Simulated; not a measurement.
## Molecular dynamics, with input and output: GeHCl

GeHCl, SMILES [Cl][GeH], computed with RKS BLYP-d3bj/def2-SVP.

The geometry comes from this level: PBE0-D4/def2-TZVP. Figures and captions count atoms from 1; the log counts them from 0 in places.

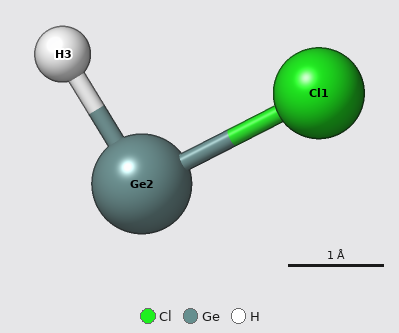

Fig. 1: The input geometry (ball-and-stick view, seen at a tilt; atoms are numbered from 1 in the order of the input). Sticks mark near contacts.

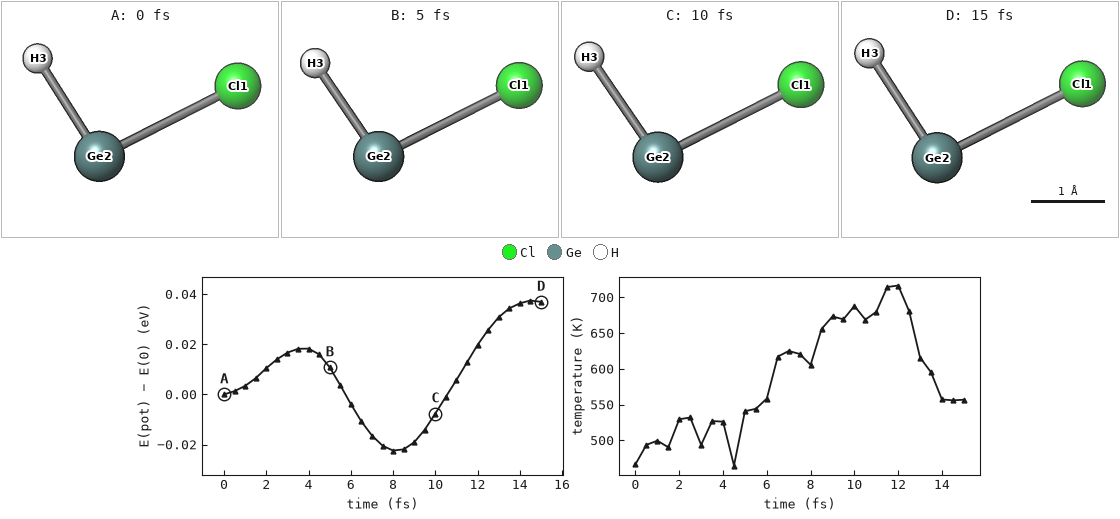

Fig. 2: Frames of the molecular dynamics (ball-and-stick, seen at a tilt) above the curves, on which the letters mark them. The trajectory kept here has 31 frames over 15 fs. The temperature starts at 467 K, ranges from 465 to 716 K and averages 641 K over the second half. The potential energy ends 0.037 eV above its first value. After an unweighted best fit of the last frame on the first, the root-mean-square displacement is 0.08 Å.

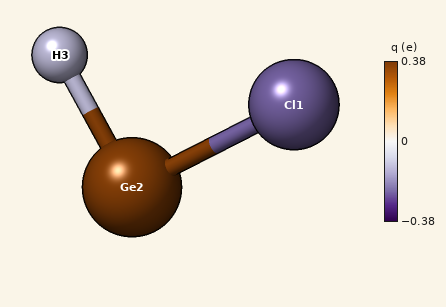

Fig. 3: Mulliken charges, as the colour of each atom (ball-and-stick view, seen at a tilt; atoms are numbered from 1 in the order of the input). By element: Cl −0.24, Ge +0.36 and H −0.12 e.

These pictures come from the run below.

## Input file
```yaml
crystal:
  periodic: [false, false, false]
  atoms:
    - {symbol: Cl, position_ang: [1.196953, -0.889615, 0.550568]}
    - {symbol: Ge, position_ang: [-0.690993, -0.371669, -0.415190]}
    - {symbol: H, position_ang: [-0.516860, 1.196584, -0.148678]}
basis:
  gaussian: {orbitals: def2-SVP}
hamiltonian: {xc: {name: BLYP}, dispersion: d3bj}
md: {timestep: 0.5 fs, n_steps: 30, ensemble: nvt_langevin, temperature: 700, initial_velocities: maxwell_boltzmann, friction: 0.01, seed: 291}
```

Command:
```bash
dft run in.yaml --threads 4 --pin off --events-out ev --progress --plain --max-ram 10444MiB
```

## Output
```
Functional definition: BLYP
  name "BLYP"
  cite "Becke, Phys. Rev. A 38, 3098 (1988) doi:10.1103/PhysRevA.38.3098"
  cite "Lee, Yang & Parr, Phys. Rev. B 37, 785 (1988) doi:10.1103/PhysRevB.37.785"
  parameter beta = 0.0042
  parameter a = 0.04918
  parameter b = 0.132
  parameter c = 0.2533
  parameter d = 0.349
  exchange = b88_x(beta = beta)
  correlation = lyp_c(a = a, b = b, c = c, d = d)
604 factors; their error is unknown
mean field evaluation 1: about -69046.9376 eV, gradient 2.3e1 eV
mean field evaluation 2: about -69044.5457 eV, gradient 3.8e1 eV
mean field evaluation 4: about -69047.9048 eV, gradient 1.8e0 eV
mean field evaluation 8: about -69047.9153 eV, gradient 1.3e-2 eV
mean field evaluation 16: about -69047.8684 eV, gradient 2.7e-5 eV
mean field -69047.86838024 eV, -2537.4623606476 hartree, gradient 2.7e-5 eV, S^2 0.000000; 0 other end points of the search recorded, 0 dependent functions left out
the calculation of the forces begins
reference -69047.86862792 eV, -2537.4623697496 hartree; 25, 25 occupied and 30, 30 virtual orbitals, 604 factors
md step     0: t =     0.00 fs  T =   466.7 K  F+E_penalty+E_count = -69047.99167234 eV  E_kin = 0.180964 eV  (26 SCF iters)
these checks for a lower state are left out or cut short: starts, cluster_reference, orbital_swaps, neighbouring_geometries, increment
604 factors; their error is unknown
mean field -69047.86709108 eV, -2537.4623132720 hartree, gradient 2.5e-5 eV, S^2 0.000000; 0 other end points of the search recorded, 0 dependent functions left out
the calculation of the forces begins
reference -69047.86733846 eV, -2537.4623223629 hartree; 25, 25 occupied and 30, 30 virtual orbitals, 604 factors
md step     1: t =     0.50 fs  T =   493.8 K  F+E_penalty+E_count = -69047.99033393 eV  E_kin = 0.191468 eV  (26 SCF iters)
[... from here on the SCF iterations and repeated set-up lines of each step are left out, up to the last step ...]
md step     2: t =     1.00 fs  T =   499.6 K  F+E_penalty+E_count = -69047.98826110 eV  E_kin = 0.193727 eV  (26 SCF iters)
md step     3: t =     1.50 fs  T =   490.3 K  F+E_penalty+E_count = -69047.98516636 eV  E_kin = 0.190137 eV  (26 SCF iters)
md step     4: t =     2.00 fs  T =   529.5 K  F+E_penalty+E_count = -69047.98117211 eV  E_kin = 0.205333 eV  (26 SCF iters)
md step     5: t =     2.50 fs  T =   532.0 K  F+E_penalty+E_count = -69047.97768260 eV  E_kin = 0.206296 eV  (26 SCF iters)
md step     6: t =     3.00 fs  T =   493.7 K  F+E_penalty+E_count = -69047.97499062 eV  E_kin = 0.191456 eV  (26 SCF iters)
md step     7: t =     3.50 fs  T =   527.0 K  F+E_penalty+E_count = -69047.97347403 eV  E_kin = 0.204366 eV  (26 SCF iters)
md step     8: t =     4.00 fs  T =   526.2 K  F+E_penalty+E_count = -69047.97340365 eV  E_kin = 0.204043 eV  (26 SCF iters)
md step     9: t =     4.50 fs  T =   464.8 K  F+E_penalty+E_count = -69047.97569007 eV  E_kin = 0.180236 eV  (26 SCF iters)
md step    10: t =     5.00 fs  T =   540.8 K  F+E_penalty+E_count = -69047.98088306 eV  E_kin = 0.209701 eV  (25 SCF iters)
md step    11: t =     5.50 fs  T =   544.1 K  F+E_penalty+E_count = -69047.98799913 eV  E_kin = 0.211010 eV  (26 SCF iters)
md step    12: t =     6.00 fs  T =   558.5 K  F+E_penalty+E_count = -69047.99552413 eV  E_kin = 0.216565 eV  (25 SCF iters)
md step    13: t =     6.50 fs  T =   617.0 K  F+E_penalty+E_count = -69048.00247041 eV  E_kin = 0.239266 eV  (26 SCF iters)
md step    14: t =     7.00 fs  T =   625.0 K  F+E_penalty+E_count = -69048.00808999 eV  E_kin = 0.242360 eV  (26 SCF iters)
md step    15: t =     7.50 fs  T =   620.8 K  F+E_penalty+E_count = -69048.01211772 eV  E_kin = 0.240728 eV  (26 SCF iters)
md step    16: t =     8.00 fs  T =   605.6 K  F+E_penalty+E_count = -69048.01407419 eV  E_kin = 0.234834 eV  (26 SCF iters)
md step    17: t =     8.50 fs  T =   655.7 K  F+E_penalty+E_count = -69048.01359288 eV  E_kin = 0.254261 eV  (26 SCF iters)
md step    18: t =     9.00 fs  T =   673.3 K  F+E_penalty+E_count = -69048.01077069 eV  E_kin = 0.261074 eV  (26 SCF iters)
md step    19: t =     9.50 fs  T =   669.2 K  F+E_penalty+E_count = -69048.00573318 eV  E_kin = 0.259491 eV  (26 SCF iters)
md step    20: t =    10.00 fs  T =   687.9 K  F+E_penalty+E_count = -69047.99928554 eV  E_kin = 0.266748 eV  (27 SCF iters)
md step    21: t =    10.50 fs  T =   668.8 K  F+E_penalty+E_count = -69047.99256340 eV  E_kin = 0.259352 eV  (26 SCF iters)
md step    22: t =    11.00 fs  T =   679.6 K  F+E_penalty+E_count = -69047.98590319 eV  E_kin = 0.263553 eV  (26 SCF iters)
md step    23: t =    11.50 fs  T =   714.3 K  F+E_penalty+E_count = -69047.97890009 eV  E_kin = 0.276999 eV  (26 SCF iters)
md step    24: t =    12.00 fs  T =   716.5 K  F+E_penalty+E_count = -69047.97190866 eV  E_kin = 0.277831 eV  (26 SCF iters)
md step    25: t =    12.50 fs  T =   680.6 K  F+E_penalty+E_count = -69047.96594001 eV  E_kin = 0.263912 eV  (26 SCF iters)
md step    26: t =    13.00 fs  T =   615.8 K  F+E_penalty+E_count = -69047.96086212 eV  E_kin = 0.238806 eV  (26 SCF iters)
md step    27: t =    13.50 fs  T =   595.1 K  F+E_penalty+E_count = -69047.95734860 eV  E_kin = 0.230783 eV  (19 SCF iters)
md step    28: t =    14.00 fs  T =   557.2 K  F+E_penalty+E_count = -69047.95532760 eV  E_kin = 0.216068 eV  (18 SCF iters)
md step    29: t =    14.50 fs  T =   556.0 K  F+E_penalty+E_count = -69047.95421204 eV  E_kin = 0.215605 eV  (19 SCF iters)
these checks for a lower state are left out or cut short: starts, cluster_reference, orbital_swaps, neighbouring_geometries, increment
604 factors; their error is unknown
mean field -69047.83230586 eV, -2537.4610349387 hartree, gradient 6.4e-5 eV, S^2 0.000000; 0 other end points of the search recorded, 0 dependent functions left out
the calculation of the forces begins
reference -69047.83255780 eV, -2537.4610441974 hartree; 25, 25 occupied and 30, 30 virtual orbitals, 604 factors
604 factors; their error is unknown
mean field evaluation 224: about -69047.8323 eV, gradient 9.1e-4 eV
mean field -69047.83230586 eV, -2537.4610349387 hartree, gradient 6.4e-5 eV, S^2 0.000000; 1 other end points of the search recorded, 0 dependent functions left out
the calculation of the forces begins
reference -69047.83255780 eV, -2537.4610441974 hartree; 25, 25 occupied and 30, 30 virtual orbitals, 604 factors
md step    30: t =    15.00 fs  T =   556.8 K  F+E_penalty+E_count = -69047.95474597 eV  E_kin = 0.215922 eV  (27 SCF iters)
Total energy: -69047.95499791 eV, -2537.4655437883 hartree
Atom 0 at     1.257034    -0.854969     0.579180 Å, force    -0.587847     0.123429    -0.289105 eV/Å
Atom 1 at    -0.751376    -0.387706    -0.422381 Å, force     0.800487     0.689642     0.133532 eV/Å
Atom 2 at    -0.355290     1.252785    -0.750377 Å, force    -0.212640    -0.813071     0.155573 eV/Å
Dipole moment:    -0.356688    -0.002297    -0.152008 e Å
```

## Trajectory as extended XYZ (Å, eV, eV/Å), 31 frames, from step=0 to step=30
```
3
Properties=species:S:1:pos:R:3:forces:R:3 step=0 time_fs=0.0 energy=-69047.99167 temperature=466.7
Cl    1.1970   -0.8896    0.5506    0.6251  -0.2183   0.3146
Ge   -0.6910   -0.3717   -0.4152   -0.6102  -0.1555  -0.3476
H    -0.5169    1.1966   -0.1487   -0.0148   0.3738   0.0330
3
Properties=species:S:1:pos:R:3:forces:R:3 step=1 time_fs=0.5 energy=-69047.99033 temperature=493.8
Cl    1.1994   -0.8882    0.5509    0.5868  -0.1967   0.2962
Ge   -0.6923   -0.3722   -0.4152   -0.5971  -0.2890  -0.3488
H    -0.5167    1.1904   -0.1692    0.0102   0.4857   0.0527
3
Properties=species:S:1:pos:R:3:forces:R:3 step=2 time_fs=1.0 energy=-69047.98826 temperature=499.6
Cl    1.2019   -0.8864    0.5513    0.5488  -0.1736   0.2778
Ge   -0.6935   -0.3727   -0.4153   -0.5854  -0.4184  -0.3473
H    -0.5176    1.1850   -0.1901    0.0366   0.5920   0.0695
3
Properties=species:S:1:pos:R:3:forces:R:3 step=3 time_fs=1.5 energy=-69047.98517 temperature=490.3
Cl    1.2044   -0.8846    0.5518    0.5118  -0.1511   0.2597
Ge   -0.6947   -0.3731   -0.4153   -0.5750  -0.5492  -0.3433
H    -0.5184    1.1796   -0.2109    0.0633   0.7003   0.0836
3
Properties=species:S:1:pos:R:3:forces:R:3 step=4 time_fs=2.0 energy=-69047.98117 temperature=529.5
Cl    1.2069   -0.8829    0.5523    0.4743  -0.1288   0.2411
Ge   -0.6958   -0.3735   -0.4153   -0.5647  -0.6809  -0.3356
H    -0.5188    1.1742   -0.2324    0.0904   0.8096   0.0945
3
Properties=species:S:1:pos:R:3:forces:R:3 step=5 time_fs=2.5 energy=-69047.97768 temperature=532.0
Cl    1.2096   -0.8812    0.5529    0.4339  -0.1043   0.2208
Ge   -0.6971   -0.3739   -0.4153   -0.5505  -0.7941  -0.3218
H    -0.5203    1.1702   -0.2540    0.1166   0.8984   0.1010
3
Properties=species:S:1:pos:R:3:forces:R:3 step=6 time_fs=3.0 energy=-69047.97499 temperature=493.7
Cl    1.2122   -0.8793    0.5534    0.3942  -0.0798   0.2006
Ge   -0.6984   -0.3743   -0.4153   -0.5341  -0.8842  -0.3041
H    -0.5229    1.1677   -0.2746    0.1399   0.9640   0.1035
3
Properties=species:S:1:pos:R:3:forces:R:3 step=7 time_fs=3.5 energy=-69047.97347 temperature=527.0
Cl    1.2148   -0.8774    0.5540    0.3546  -0.0565   0.1802
Ge   -0.6999   -0.3748   -0.4153   -0.5138  -0.9482  -0.2821
H    -0.5253    1.1665   -0.2947    0.1592   1.0047   0.1019
3
Properties=species:S:1:pos:R:3:forces:R:3 step=8 time_fs=4.0 energy=-69047.97340 temperature=526.2
Cl    1.2173   -0.8754    0.5547    0.3141  -0.0358   0.1591
Ge   -0.7014   -0.3753   -0.4154   -0.4876  -0.9846  -0.2548
H    -0.5259    1.1664   -0.3149    0.1735   1.0204   0.0956
3
Properties=species:S:1:pos:R:3:forces:R:3 step=9 time_fs=4.5 energy=-69047.97569 temperature=464.8
Cl    1.2196   -0.8736    0.5556    0.2736  -0.0188   0.1379
Ge   -0.7030   -0.3759   -0.4156   -0.4537  -0.9798  -0.2233
H    -0.5245    1.1680   -0.3339    0.1802   0.9986   0.0854
3
Properties=species:S:1:pos:R:3:forces:R:3 step=10 time_fs=5.0 energy=-69047.98088 temperature=540.8
Cl    1.2219   -0.8720    0.5565    0.2301  -0.0040   0.1151
Ge   -0.7048   -0.3765   -0.4157   -0.4088  -0.9255  -0.1875
H    -0.5215    1.1722   -0.3523    0.1787   0.9295   0.0724
3
Properties=species:S:1:pos:R:3:forces:R:3 step=11 time_fs=5.5 energy=-69047.98800 temperature=544.1
Cl    1.2243   -0.8708    0.5575    0.1848   0.0096   0.0913
Ge   -0.7068   -0.3772   -0.4158   -0.3552  -0.8302  -0.1500
H    -0.5174    1.1787   -0.3709    0.1705   0.8205   0.0587
3
Properties=species:S:1:pos:R:3:forces:R:3 step=12 time_fs=6.0 energy=-69047.99552 temperature=558.5
Cl    1.2267   -0.8696    0.5585    0.1394   0.0219   0.0676
Ge   -0.7088   -0.3779   -0.4158   -0.2964  -0.7096  -0.1143
H    -0.5128    1.1866   -0.3890    0.1571   0.6877   0.0467
3
Properties=species:S:1:pos:R:3:forces:R:3 step=13 time_fs=6.5 energy=-69048.00247 temperature=617.0
Cl    1.2289   -0.8683    0.5596    0.0953   0.0332   0.0446
Ge   -0.7109   -0.3787   -0.4156   -0.2354  -0.5733  -0.0818
H    -0.5079    1.1957   -0.4075    0.1401   0.5401   0.0372
3
Properties=species:S:1:pos:R:3:forces:R:3 step=14 time_fs=7.0 energy=-69048.00809 temperature=625.0
Cl    1.2310   -0.8669    0.5608    0.0520   0.0443   0.0220
Ge   -0.7131   -0.3794   -0.4156   -0.1734  -0.4298  -0.0534
H    -0.5032    1.2057   -0.4269    0.1214   0.3855   0.0313
3
Properties=species:S:1:pos:R:3:forces:R:3 step=15 time_fs=7.5 energy=-69048.01212 temperature=620.8
Cl    1.2330   -0.8656    0.5620    0.0083   0.0543  -0.0006
Ge   -0.7153   -0.3801   -0.4156   -0.1074  -0.2772  -0.0282
H    -0.4980    1.2166   -0.4460    0.0991   0.2229   0.0288
3
Properties=species:S:1:pos:R:3:forces:R:3 step=16 time_fs=8.0 energy=-69048.01407 temperature=605.6
Cl    1.2350   -0.8645    0.5629   -0.0344   0.0623  -0.0225
Ge   -0.7175   -0.3810   -0.4157   -0.0389  -0.1193  -0.0069
H    -0.4917    1.2281   -0.4648    0.0733   0.0569   0.0294
3
Properties=species:S:1:pos:R:3:forces:R:3 step=17 time_fs=8.5 energy=-69048.01359 temperature=655.7
Cl    1.2371   -0.8635    0.5637   -0.0764   0.0701  -0.0439
Ge   -0.7197   -0.3819   -0.4157    0.0290   0.0294   0.0104
H    -0.4851    1.2392   -0.4844    0.0475  -0.0994   0.0335
3
Properties=species:S:1:pos:R:3:forces:R:3 step=18 time_fs=9.0 energy=-69048.01077 temperature=673.3
Cl    1.2393   -0.8624    0.5647   -0.1213   0.0776  -0.0666
Ge   -0.7219   -0.3826   -0.4160    0.1007   0.1699   0.0261
H    -0.4776    1.2502   -0.5047    0.0205  -0.2475   0.0405
3
Properties=species:S:1:pos:R:3:forces:R:3 step=19 time_fs=9.5 energy=-69048.00573 temperature=669.2
Cl    1.2415   -0.8614    0.5660   -0.1687   0.0844  -0.0903
Ge   -0.7241   -0.3832   -0.4164    0.1766   0.3010   0.0407
H    -0.4690    1.2610   -0.5247   -0.0079  -0.3854   0.0496
3
Properties=species:S:1:pos:R:3:forces:R:3 step=20 time_fs=10.0 energy=-69047.99929 temperature=687.9
Cl    1.2439   -0.8604    0.5674   -0.2176   0.0910  -0.1145
Ge   -0.7264   -0.3836   -0.4169    0.2527   0.4103   0.0548
H    -0.4601    1.2700   -0.5444   -0.0351  -0.5013   0.0598
3
Properties=species:S:1:pos:R:3:forces:R:3 step=21 time_fs=10.5 energy=-69047.99256 temperature=668.8
Cl    1.2462   -0.8596    0.5686   -0.2660   0.0965  -0.1382
Ge   -0.7289   -0.3841   -0.4175    0.3266   0.4941   0.0682
H    -0.4501    1.2762   -0.5643   -0.0606  -0.5906   0.0700
3
Properties=species:S:1:pos:R:3:forces:R:3 step=22 time_fs=11.0 energy=-69047.98590 temperature=679.6
Cl    1.2483   -0.8589    0.5698   -0.3116   0.1015  -0.1603
Ge   -0.7313   -0.3846   -0.4180    0.3954   0.5592   0.0794
H    -0.4396    1.2801   -0.5853   -0.0838  -0.6607   0.0810
3
Properties=species:S:1:pos:R:3:forces:R:3 step=23 time_fs=11.5 energy=-69047.97890 temperature=714.3
Cl    1.2502   -0.8582    0.5710   -0.3548   0.1060  -0.1812
Ge   -0.7338   -0.3851   -0.4185    0.4617   0.6167   0.0879
H    -0.4286    1.2828   -0.6074   -0.1068  -0.7227   0.0933
3
Properties=species:S:1:pos:R:3:forces:R:3 step=24 time_fs=12.0 energy=-69047.97191 temperature=716.5
Cl    1.2519   -0.8575    0.5721   -0.3958   0.1094  -0.2006
Ge   -0.7363   -0.3856   -0.4191    0.5257   0.6659   0.0943
H    -0.4169    1.2840   -0.6302   -0.1299  -0.7753   0.1063
3
Properties=species:S:1:pos:R:3:forces:R:3 step=25 time_fs=12.5 energy=-69047.96594 temperature=680.6
Cl    1.2534   -0.8568    0.5731   -0.4337   0.1125  -0.2184
Ge   -0.7388   -0.3862   -0.4196    0.5838   0.6998   0.0994
H    -0.4056    1.2830   -0.6532   -0.1501  -0.8123   0.1190
3
Properties=species:S:1:pos:R:3:forces:R:3 step=26 time_fs=13.0 energy=-69047.96086 temperature=615.8
Cl    1.2546   -0.8562    0.5741   -0.4688   0.1152  -0.2347
Ge   -0.7414   -0.3865   -0.4202    0.6372   0.7229   0.1041
H    -0.3947    1.2806   -0.6750   -0.1684  -0.8381   0.1307
3
Properties=species:S:1:pos:R:3:forces:R:3 step=27 time_fs=13.5 energy=-69047.95735 temperature=595.1
Cl    1.2555   -0.8558    0.5752   -0.5024   0.1176  -0.2502
Ge   -0.7440   -0.3868   -0.4208    0.6862   0.7312   0.1104
H    -0.3842    1.2762   -0.6949   -0.1839  -0.8488   0.1398
3
Properties=species:S:1:pos:R:3:forces:R:3 step=28 time_fs=14.0 energy=-69047.95533 temperature=557.2
Cl    1.2562   -0.8555    0.5766   -0.5345   0.1205  -0.2651
Ge   -0.7465   -0.3872   -0.4214    0.7295   0.7256   0.1184
H    -0.3750    1.2701   -0.7133   -0.1951  -0.8461   0.1467
3
Properties=species:S:1:pos:R:3:forces:R:3 step=29 time_fs=14.5 energy=-69047.95421 temperature=556.0
Cl    1.2568   -0.8552    0.5779   -0.5633   0.1226  -0.2783
Ge   -0.7490   -0.3875   -0.4219    0.7681   0.7135   0.1260
H    -0.3657    1.2627   -0.7316   -0.2048  -0.8362   0.1523
3
Properties=species:S:1:pos:R:3:forces:R:3 step=30 time_fs=15.0 energy=-69047.95475 temperature=556.8
Cl    1.2570   -0.8550    0.5792   -0.5878   0.1234  -0.2891
Ge   -0.7514   -0.3877   -0.4224    0.8005   0.6896   0.1335
H    -0.3553    1.2528   -0.7504   -0.2126  -0.8131   0.1556
```

## Summary

- outcome: finished
- mean temperature over the second half: 641 K
- trajectory: 30 steps, 15 fs
- ensemble: nvt_langevin
- temperature in the input: 700 K
- time step: 0.5 fs
- potential energy (last step): −69047.9550 eV
- mean-field energy (last step): −69047.8326 eV
- dispersion energy (last step): −0.1224 eV
- SCF solution under orbital rotations (last step): stable
- largest force (length of the vector) (last step): 1.065 eV/Å
- dipole moment (last step): 1.86 D
- hardware: 4 threads of Arm Neoverse V2, 23 GiB of memory available, shared host
- wall time: 7 s (CPU time 21 s)
- peak memory: 0.1 GiB

## Notes

So short a trajectory is not equilibrated. The logged temperature at the start can lie below the typed one, since it is counted over all degrees of freedom.
